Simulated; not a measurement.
# Which axis? Three views of HfBe₅

HfBe₅, hexagonal, space group P6/mmm (No. 191), a = 4.518 Å and c = 3.436 Å. Cell and atoms were relaxed with r²SCAN.

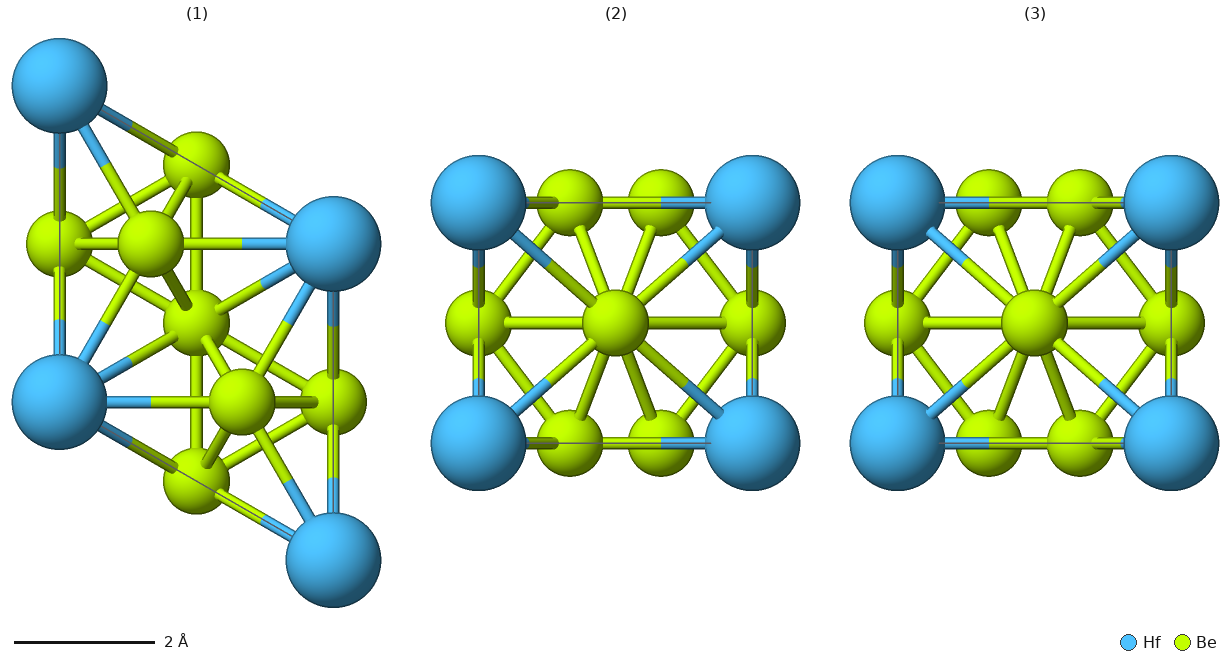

**Which panel looks down c?** Panel (1). Down c the outline of a hexagonal cell is a rhombus with angles of 60° and 120°, 4.52 Å on a side. The other two show rectangles of 3.91 by 3.44 Å, since a and b make an angle of 120° and so one of them is seen foreshortened.

Atoms that lie behind one another merge in such a view: the 17 balls drawn show at 11 places down a, 11 places down b and 11 places down c.

The structure is taken as given: this run doesn't tell whether it is the form that the compound takes at room conditions.

Cost of the run (cell relaxation, r2SCAN, HfBe5, 6 atoms, k-mesh 9×9×10, cutoff 500 eV): 12 s of wall time on 4 threads of Arm Neoverse V2, shared host.
